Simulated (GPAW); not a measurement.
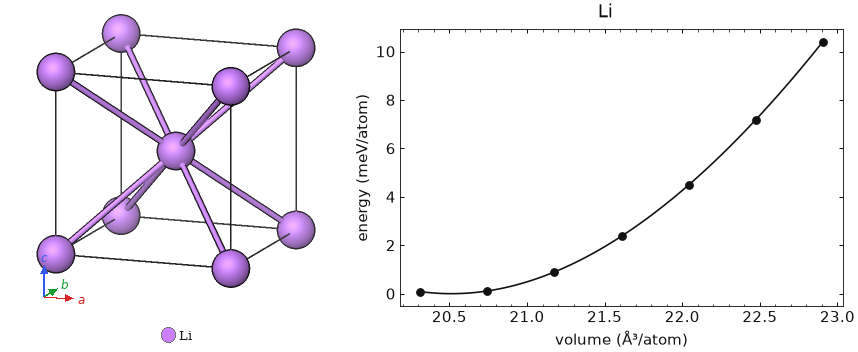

The figure shows the energy against volume for Li, space group Im-3m (No. 229). The conventional cell is drawn beside the plot.

Structure:
```
Li
1.0
    -1.75465    1.75465    1.75465
     1.75465   -1.75465    1.75465
     1.75465    1.75465   -1.75465
Li
1
Direct
  0.00000 0.00000 0.00000
```

How it was computed, with GPAW 26.7.0: PAW DFT in plane waves, on a grid or in atomic orbitals, no spin polarisation; energies at scaled volumes of the given cell, shape and fractions fixed, counted from the fit's minimum, third-order Birch-Murnaghan fit. Level: revTPSS.

k mesh 11×11×11; occupations Fermi–Dirac; smearing width 0.05 eV; potentials GPAW PAW data sets (gpaw data 1.2.1); wave cutoff 800 eV; program settings basis pw.

From this curve and the settings, what does the calculation give for the pressure at the same points?

The pressure falls from 0.14 GPa at volume 20.31 Å³/atom to −1.29 GPa at 22.91 Å³/atom, and changes sign near 20.51 Å³/atom.

| volume (Å³/atom) | pressure (GPa) |
| --- | --- |
| 20.31 | 0.14 |
| 20.74 | −0.16 |
| 21.18 | −0.42 |
| 21.61 | −0.67 |
| 22.04 | −0.90 |
| 22.47 | −1.10 |
| 22.91 | −1.29 |

Caveats: the fit and the printed pressures don't fully agree, or the minimum lies near the end of the range.

A run of the revTPSS equation of state behind this took 3.8 min on one thread of Arm Neoverse N1. The host was shared with other jobs.
